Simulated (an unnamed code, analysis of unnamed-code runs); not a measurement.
# Preparing SrAl2S4 (Cccm) as a host crystal, part 3 of 3

Aim: the runs on the perfect crystal SrAl2S4 (Cccm) that a defect calculation needs first.

unnamed code; plane-wave PAW DFT, PBEsol; single point of the host's primitive cell on a dense mesh (the session's first sound run).

So far: The structure; Primitive cell on a dense mesh; Self-consistent run; Defect free supercell relaxed from its symmetric sites.

### Step 5. Defect free supercell relaxed from displaced atoms

This step: plane-wave PAW DFT, PBEsol; relaxation of the defect-free supercell from random displacements, a test of the host's stability (unnamed code).

Contents of pristine.rattled/input.yaml:

```yaml
crystal:
  lattice:
    - [8.8756284473, -15.5502256356, 0.0]
    - [8.8756284473, 15.5502256356, 0.0]
    - [0.0, 0.0, 10.4147745214]
  atoms:
    - { symbol: Sr, position: [0.1666666667, 0.1666666667, 0.25] }
    - { symbol: Sr, position: [0.1666666667, 0.1666666667, 0.75] }
    - { symbol: Al, position: [0.2542604052, 0.0798757876, 0.0] }
    - { symbol: Al, position: [0.0790729282, 0.2534575457, 0.0] }
    - { symbol: Al, position: [0.2534575457, 0.0790729282, 0.5] }
    - { symbol: Al, position: [0.0798757876, 0.2542604052, 0.5] }
    - { symbol: S, position: [0.1175758979, 0.0607114441, 0.0] }
    - { symbol: S, position: [0.2157574355, 0.2726218892, 0.0] }
    - { symbol: S, position: [0.2726218892, 0.2157574355, 0.5] }
    - { symbol: S, position: [0.0607114441, 0.1175758979, 0.5] }
    - { symbol: S, position: [0.1666666667, 0.0, 0.3348619159] }
    - { symbol: S, position: [0.0, 0.1666666667, 0.1651380841] }
    - { symbol: S, position: [0.1666666667, 0.0, 0.6651380841] }
    - { symbol: S, position: [0.0, 0.1666666667, 0.8348619159] }
    - { symbol: Sr, position: [0.1666666667, 0.5, 0.25] }
    - { symbol: Sr, position: [0.1666666667, 0.5, 0.75] }
    - { symbol: Al, position: [0.2542604052, 0.413209121, 0.0] }
    - { symbol: Al, position: [0.0790729282, 0.586790879, 0.0] }
    - { symbol: Al, position: [0.2534575457, 0.4124062615, 0.5] }
    - { symbol: Al, position: [0.0798757876, 0.5875937385, 0.5] }
    - { symbol: S, position: [0.1175758979, 0.3940447775, 0.0] }
    - { symbol: S, position: [0.2157574355, 0.6059552225, 0.0] }
    - { symbol: S, position: [0.2726218892, 0.5490907688, 0.5] }
    - { symbol: S, position: [0.0607114441, 0.4509092312, 0.5] }
    - { symbol: S, position: [0.1666666667, 0.3333333333, 0.3348619159] }
    - { symbol: S, position: [0.0, 0.5, 0.1651380841] }
    - { symbol: S, position: [0.1666666667, 0.3333333333, 0.6651380841] }
    - { symbol: S, position: [0.0, 0.5, 0.8348619159] }
    - { symbol: Sr, position: [0.1666666667, 0.8333333333, 0.25] }
    - { symbol: Sr, position: [0.1666666667, 0.8333333333, 0.75] }
[... 90 atom lines left out ...]
    - { symbol: S, position: [0.9392885559, 0.8824241021, 0.5] }
    - { symbol: S, position: [0.7273781108, 0.7842425645, 0.5] }
    - { symbol: S, position: [0.8333333333, 0.6666666667, 0.3348619159] }
    - { symbol: S, position: [0.6666666667, 0.8333333333, 0.1651380841] }
    - { symbol: S, position: [0.8333333333, 0.6666666667, 0.6651380841] }
    - { symbol: S, position: [0.6666666667, 0.8333333333, 0.8348619159] }
basis:
  ecutwfc: 420
  xc_grid: 2
hamiltonian:
  xc: pbesol
kpoints:
  mp_grid: { grid: [1, 1, 1] }
scf:
  occupations: { method: fermi_dirac, width: 0.01 }
  max_iter: 80
output:
  forces: true
relax:
  f_tol: 0.01
  max_steps: 120
  random_displacement: { amplitude: 0.08, seed: 57 }
checkpoint:
  write: "../pristine.rattled.run"
  compress: false
  write_wavefunctions: false
  write_every: 100000
```

Run with:

```console
dft run input.yaml --threads 4 --pin off --max-ram 7536MiB --backend cpu --events-out ev --progress --plain --runs-dir out
```

Numbers of over 12 decimals in the logs are rounded to 6 here.

What it wrote:

```text
[...]
Crystal: 126 atoms, lattice volume = 2874.853 Å³
Basis set: ecut = 420 eV, 56257 PW (Γ), exchange–correlation on 240×240×144 points (8 copies of the dense FFT grid, shifted against one another)
Bands: 486, of which v1, the nominal top of the filled ones, is band 360 counted from 1 (359 counted from 0)
Symmetry: 1 space group operations
k-points: 1
[...]
SCF iter   1: F=—  HF=-145636.752575 eV  |F-HF|=—  |Δ(HF+E_count)|=         —  Δρ=3.38e-3  dr2=5.10e-1  ethr=1.77e-3  ⟨swp⟩=8.0  Hψ=2548  notcnv=0  defer=74
[...]
SCF iter   6: F=-145636.629194 eV  HF=-145636.629192 eV  |F-HF|=1.93e-6  |Δ(HF+E_count)|=   9.17e-6  Δρ=6.00e-6  dr2=2.14e-6  ethr=3.47e-10  ⟨swp⟩=5.0  Hψ=1548  notcnv=0
SCF 1 converged in 6 iterations: F = -145636.629194 eV  dr2 = 2.14e-6
[...]
relax step   1: F+E_penalty+E_count = -145636.62919383 eV  Δ(F+E_penalty+E_count) = +0.000e0 eV  max|allowed force component| = 2.175e0 eV/Å  Δτ_max = 0.0000 Å  (6 SCF iters, dr2 threshold 2.50e-6 eV, accepted)
[...]
relax step   2: F+E_penalty+E_count = -145639.74233850 eV  Δ(F+E_penalty+E_count) = -3.113e0 eV  max|allowed force component| = 1.023e0 eV/Å  Δτ_max = 0.1944 Å  (7 SCF iters, dr2 threshold 1.00e-4 eV, accepted)
relax step   3: F+E_penalty+E_count = -145640.47937200 eV  Δ(F+E_penalty+E_count) = -7.370e-1 eV  max|allowed force component| = 2.975e-2 eV/Å  Δτ_max = 0.1318 Å  (6 SCF iters, dr2 threshold 6.54e-5 eV, accepted)
relax step   4: F+E_penalty+E_count = -145640.47937620 eV  Δ(F+E_penalty+E_count) = -4.196e-6 eV  max|allowed force component| = 2.969e-2 eV/Å  Δτ_max = 0.0000 Å  (4 SCF iters, accepted)
SCF iter   1: F=—  HF=-145640.481590 eV  |F-HF|=—  |Δ(HF+E_count)|=         —  Δρ=3.71e-4  dr2=3.82e-3  ethr=1.50e-5  ⟨swp⟩=4.0  Hψ=848  notcnv=0  defer=122
[...]
SCF iter   6: F=-145640.482434 eV  HF=-145640.482434 eV  |F-HF|=3.51e-8  |Δ(HF+E_count)|=   1.81e-7  Δρ=8.19e-7  dr2=4.05e-8  ethr=1.39e-11  ⟨swp⟩=4.0  Hψ=1537  notcnv=0
SCF 5 converged in 6 iterations: F = -145640.482434 eV  dr2 = 4.05e-8
relax step   5: F+E_penalty+E_count = -145640.48243396 eV  Δ(F+E_penalty+E_count) = -3.058e-3 eV  max|allowed force component| = 1.847e-3 eV/Å  Δτ_max = 0.0113 Å  (6 SCF iters, accepted)
SCF converged after 6 iterations
Free energy (F): -145640.482434 eV
[...]
Internal energy: -145640.482434 eV  (E = F + TS)
E sigma→0 (E₀):  -145640.482434 eV
Fermi energy:    6.342443 eV
[...]
--- Forces (eV/Å), atoms counted from 1 ---
  atom   1  Sr    -0.00048347    -0.00068147    -0.00004975
  atom   2  Sr     0.00005568     0.00009443    -0.00019158
  atom   3  Al     0.00078698     0.00046313    -0.00044300
  atom   4  Al     0.00050916    -0.00109388    -0.00036575
  atom   5  Al     0.00026755     0.00015432    -0.00115272
  atom   6  Al     0.00049578    -0.00112023     0.00031174
  atom   7  S      0.00009559     0.00068587    -0.00055956
  atom   8  S      0.00062980     0.00042649     0.00017197
  atom   9  S     -0.00090772     0.00022272     0.00051597
  atom  10  S     -0.00091231    -0.00035878    -0.00075923
  atom  11  S     -0.00105772     0.00029906     0.00106659
  atom  12  S      0.00024179    -0.00020566    -0.00070166
  atom  13  S     -0.00062131    -0.00105823    -0.00060538
  atom  14  S     -0.00038145     0.00004930     0.00013063
  atom  15  Sr     0.00061249    -0.00044221    -0.00009917
  atom  16  Sr    -0.00036558    -0.00139142    -0.00027930
  atom  17  Al     0.00033898    -0.00089365    -0.00003459
  atom  18  Al    -0.00073293     0.00001138     0.00036780
  atom  19  Al     0.00061468    -0.00097719     0.00001902
  atom  20  Al    -0.00056423     0.00023987    -0.00046264
  atom  21  S      0.00026866    -0.00067249     0.00011998
  atom  22  S      0.00049633    -0.00039243     0.00077051
  atom  23  S     -0.00077807     0.00018950    -0.00094463
  atom  24  S     -0.00018175     0.00044242     0.00000127
  atom  25  S      0.00012262    -0.00034135     0.00063570
  atom  26  S      0.00110561    -0.00116262    -0.00046946
  atom  27  S      0.00025341    -0.00129119     0.00068708
  atom  28  S      0.00109376     0.00013594     0.00059817
  atom  29  Sr    -0.00017725     0.00037252    -0.00033207
  atom  30  Sr    -0.00058330    -0.00028638     0.00018016
  atom  31  Al    -0.00028424     0.00039865     0.00060264
  atom  32  Al     0.00062426     0.00031481     0.00003069
  atom  33  Al     0.00015419    -0.00030405     0.00007949
  atom  34  Al     0.00058198    -0.00047372     0.00054045
  atom  35  S     -0.00037570    -0.00025122     0.00085466
  atom  36  S     -0.00037590     0.00065423     0.00003257
  atom  37  S     -0.00037720     0.00032836    -0.00049015
  atom  38  S     -0.00107391     0.00035051    -0.00042366
  atom  39  S      0.00060822    -0.00022202    -0.00040092
  atom  40  S      0.00036683     0.00003101    -0.00003222
[...]
atom 115  Al    -0.00034576    -0.00032261     0.00048911
  atom 116  Al     0.00030649    -0.00041904     0.00001885
  atom 117  Al    -0.00077343    -0.00000501     0.00006957
  atom 118  Al     0.00077720    -0.00046534     0.00003414
  atom 119  S      0.00068111     0.00065874     0.00041257
  atom 120  S     -0.00098700    -0.00019392    -0.00012371
  atom 121  S     -0.00118106    -0.00044998     0.00049978
  atom 122  S     -0.00021354    -0.00010584     0.00030443
  atom 123  S      0.00087045     0.00007584     0.00016913
  atom 124  S     -0.00064800     0.00016698     0.00047780
  atom 125  S     -0.00061798     0.00016966    -0.00028316
  atom 126  S     -0.00046434     0.00045396     0.00047032
  max |Σ_I F_I| component: 5.38e-5 eV/Å
--- Relaxed structure (5 steps of the walk, 5 accepted, 0 SCFs on fresh bases) ---
  F+E_penalty+E_count = -145640.48243396 eV   max|allowed force component| = 1.847e-3 eV/Å
  atoms:
    - { symbol: Sr, position: [0.166660, 0.166452, 0.250340] }
    - { symbol: Sr, position: [0.166657, 0.166443, 0.750347] }
    - { symbol: Al, position: [0.254256, 0.079500, 0.000403] }
    - { symbol: Al, position: [0.079005, 0.253316, 0.000347] }
    - { symbol: Al, position: [0.253565, 0.078850, 0.500360] }
    - { symbol: Al, position: [0.079707, 0.254032, 0.500266] }
    - { symbol: S, position: [0.117593, 0.060786, 0.000376] }
    - { symbol: S, position: [0.215681, 0.272034, 0.000337] }
    - { symbol: S, position: [0.272305, 0.215528, 0.500340] }
    - { symbol: S, position: [0.061022, 0.117378, 0.500317] }
    - { symbol: S, position: [0.166718, -0.000209, 0.335430] }
    - { symbol: S, position: [-6.527721885569993e-5, 0.166391, 0.165192] }
    - { symbol: S, position: [0.166620, -0.000216, 0.665185] }
    - { symbol: S, position: [-2.8262723305666482e-5, 0.166426, 0.835447] }
    - { symbol: Sr, position: [0.166622, 0.499765, 0.250324] }
    - { symbol: Sr, position: [0.166636, 0.499761, 0.750318] }
    - { symbol: Al, position: [0.254195, 0.412849, 0.000348] }
    - { symbol: Al, position: [0.079034, 0.586657, 0.000261] }
    - { symbol: Al, position: [0.253521, 0.412169, 0.500302] }
    - { symbol: Al, position: [0.079742, 0.587344, 0.500377] }
    - { symbol: S, position: [0.117525, 0.394130, 0.000337] }
    - { symbol: S, position: [0.215696, 0.605357, 0.000279] }
    - { symbol: S, position: [0.272291, 0.548856, 0.500332] }
    - { symbol: S, position: [0.061020, 0.450675, 0.500309] }
    - { symbol: S, position: [0.166628, 0.333107, 0.335411] }
    - { symbol: S, position: [-4.4120658118124156e-5, 0.499779, 0.165162] }
    - { symbol: S, position: [0.166591, 0.333099, 0.665146] }
    - { symbol: S, position: [-3.998780289335424e-5, 0.499717, 0.835419] }
    - { symbol: Sr, position: [0.166671, 0.833078, 0.250330] }
    - { symbol: Sr, position: [0.166682, 0.833141, 0.750309] }
    - { symbol: Al, position: [0.254239, 0.746174, 0.000257] }
    - { symbol: Al, position: [0.079068, 0.919971, 0.000338] }
    - { symbol: Al, position: [0.253540, 0.745478, 0.500371] }
    - { symbol: Al, position: [0.079771, 0.920719, 0.500257] }
    - { symbol: S, position: [0.117577, 0.727476, 0.000258] }
    - { symbol: S, position: [0.215744, 0.938691, 0.000354] }
    - { symbol: S, position: [0.272301, 0.882165, 0.500356] }
    - { symbol: S, position: [0.061066, 0.784055, 0.500309] }
    - { symbol: S, position: [0.166629, 0.666417, 0.335504] }
    - { symbol: S, position: [-3.0491277673905248e-5, 0.833041, 0.165158] }
    - { symbol: S, position: [0.166643, 0.666413, 0.665251] }
    - { symbol: S, position: [6.212496371171827e-6, 0.833116, 0.835423] }
    - { symbol: Sr, position: [0.499969, 0.166358, 0.250406] }
    - { symbol: Sr, position: [0.499984, 0.166364, 0.750377] }
    - { symbol: Al, position: [0.587596, 0.079481, 0.000401] }
    - { symbol: Al, position: [0.412429, 0.253273, 0.000352] }
    - { symbol: Al, position: [0.586896, 0.078796, 0.500349] }
    - { symbol: Al, position: [0.413108, 0.254013, 0.500365] }
    - { symbol: S, position: [0.450929, 0.060763, 0.000384] }
    - { symbol: S, position: [0.549100, 0.271988, 0.000380] }
    - { symbol: S, position: [0.605601, 0.215460, 0.500375] }
    - { symbol: S, position: [0.394370, 0.117338, 0.500386] }
    - { symbol: S, position: [0.499987, -0.000292, 0.335494] }
    - { symbol: S, position: [0.333346, 0.166426, 0.165245] }
    - { symbol: S, position: [0.500016, -0.000275, 0.665234] }
    - { symbol: S, position: [0.333336, 0.166359, 0.835504] }
    - { symbol: Sr, position: [0.499976, 0.499703, 0.250327] }
    - { symbol: Sr, position: [0.499989, 0.499718, 0.750335] }
    - { symbol: Al, position: [0.587599, 0.412797, 0.000293] }
    - { symbol: Al, position: [0.412372, 0.586623, 0.000288] }
    - { symbol: Al, position: [0.586913, 0.412159, 0.500371] }
    - { symbol: Al, position: [0.413092, 0.587324, 0.500314] }
    - { symbol: S, position: [0.450930, 0.394076, 0.000320] }
    - { symbol: S, position: [0.549039, 0.605332, 0.000283] }
    - { symbol: S, position: [0.605617, 0.548826, 0.500332] }
    - { symbol: S, position: [0.394332, 0.450643, 0.500302] }
    - { symbol: S, position: [0.500021, 0.333075, 0.335503] }
    - { symbol: S, position: [0.333312, 0.499760, 0.165188] }
    - { symbol: S, position: [0.500011, 0.333065, 0.665231] }
    - { symbol: S, position: [0.333278, 0.499707, 0.835449] }
    - { symbol: Sr, position: [0.499943, 0.833001, 0.250365] }
    - { symbol: Sr, position: [0.500000, 0.833072, 0.750355] }
    - { symbol: Al, position: [0.587576, 0.746155, 0.000247] }
    - { symbol: Al, position: [0.412412, 0.919950, 0.000388] }
    - { symbol: Al, position: [0.586898, 0.745451, 0.500339] }
    - { symbol: Al, position: [0.413101, 0.920641, 0.500382] }
[...]
- { symbol: Sr, position: [0.833268, 0.166384, 0.250260] }
    - { symbol: Sr, position: [0.833305, 0.166396, 0.750287] }
    - { symbol: Al, position: [0.920876, 0.079510, 0.000290] }
    - { symbol: Al, position: [0.745713, 0.253306, 0.000300] }
    - { symbol: Al, position: [0.920191, 0.078825, 0.500230] }
    - { symbol: Al, position: [0.746416, 0.253990, 0.500303] }
[...]
- { symbol: Sr, position: [0.833310, 0.499749, 0.250272] }
    - { symbol: Sr, position: [0.833345, 0.499755, 0.750260] }
    - { symbol: Al, position: [0.920897, 0.412846, 0.000317] }
    - { symbol: Al, position: [0.745719, 0.586618, 0.000252] }
    - { symbol: Al, position: [0.920203, 0.412155, 0.500267] }
    - { symbol: Al, position: [0.746443, 0.587367, 0.500310] }
[...]
- { symbol: S, position: [0.833285, 0.333077, 0.335416] }
    - { symbol: S, position: [0.666651, 0.499736, 0.165145] }
    - { symbol: S, position: [0.833327, 0.333057, 0.665149] }
    - { symbol: S, position: [0.666653, 0.499687, 0.835403] }
    - { symbol: Sr, position: [0.833303, 0.833055, 0.250215] }
    - { symbol: Sr, position: [0.833349, 0.833107, 0.750227] }
    - { symbol: Al, position: [0.920910, 0.746175, 0.000244] }
    - { symbol: Al, position: [0.745711, 0.919965, 0.000252] }
    - { symbol: Al, position: [0.920248, 0.745528, 0.500246] }
    - { symbol: Al, position: [0.746409, 0.920657, 0.500266] }
    - { symbol: S, position: [0.784230, 0.727431, 0.000209] }
    - { symbol: S, position: [0.882395, 0.938712, 0.000260] }
    - { symbol: S, position: [0.938962, 0.882201, 0.500201] }
    - { symbol: S, position: [0.727717, 0.783998, 0.500263] }
    - { symbol: S, position: [0.833320, 0.666417, 0.335413] }
    - { symbol: S, position: [0.666650, 0.833059, 0.165115] }
    - { symbol: S, position: [0.833372, 0.666456, 0.665145] }
    - { symbol: S, position: [0.666659, 0.833056, 0.835379] }
```

It took 60 s on 4 threads of Intel Xeon 6975P-C (Granite Rapids), shared host; peak memory 3.8 GiB.

The steps of the relaxation:

```tsv
step	energy less that of the first step (eV)	largest force component (eV/Å)
1	0.0000	2.1749
2	-3.1131	1.0230
3	-3.8502	0.0297
4	-3.8502	0.0297
5	-3.8532	0.0018
```

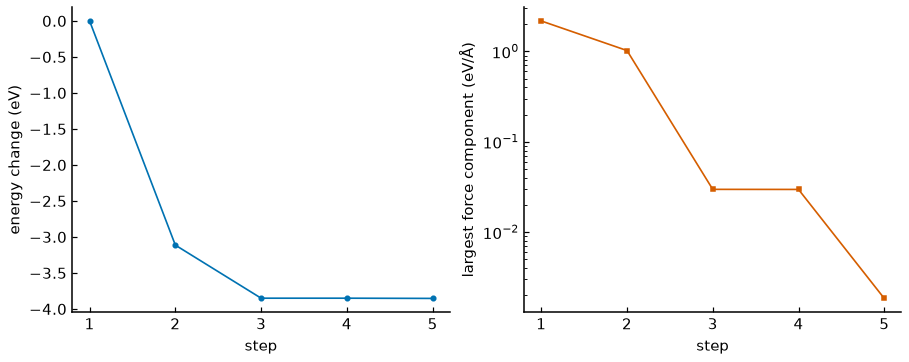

Energy and largest force along the relaxation.

The relaxation ends 31 meV an atom lower than the displaced start, with a largest force component of 0.0018 eV/Å.

### Step 6. Outcome

```yaml
supercell_relaxed_in_its_symmetry_less_the_displaced_and_relaxed_one: 0.000 eV
energy_an_atom_at_the_zone_centre_alone_less_that_on_the_dense_mesh: 0.012 eV
```

What this shows: Step 4: First to last step the energy falls by 0.010 eV; the largest move, 0.006 Å, is that of S35 and 35 other atoms alike. Step 5: The energy fell by 3.853 eV from the randomly displaced start; against the sites as typed, S50 ends farthest off, by 0.01 Å, once the mean shift is taken out. The displaced cell ends within 0.01 eV of the symmetric one relaxed in its symmetry, so no lower structure shows in this supercell. All at zero temperature.

[Logs are printed without paths, hosts, clocks, repeated set-up lines and the standing remarks that a program may print on its own settings, such as how far it seeks lower states.]

[Hosts, paths, dates, database ids (printed as entryN), source tags and the programs' standing remarks are cut or masked in the printed files.]

[Runs of the host that timed out are not shown.]

[For some hosts the program warned that the k-mesh of the response run may be too coarse for force constants and the static dielectric constant; such warnings are not always shown.]
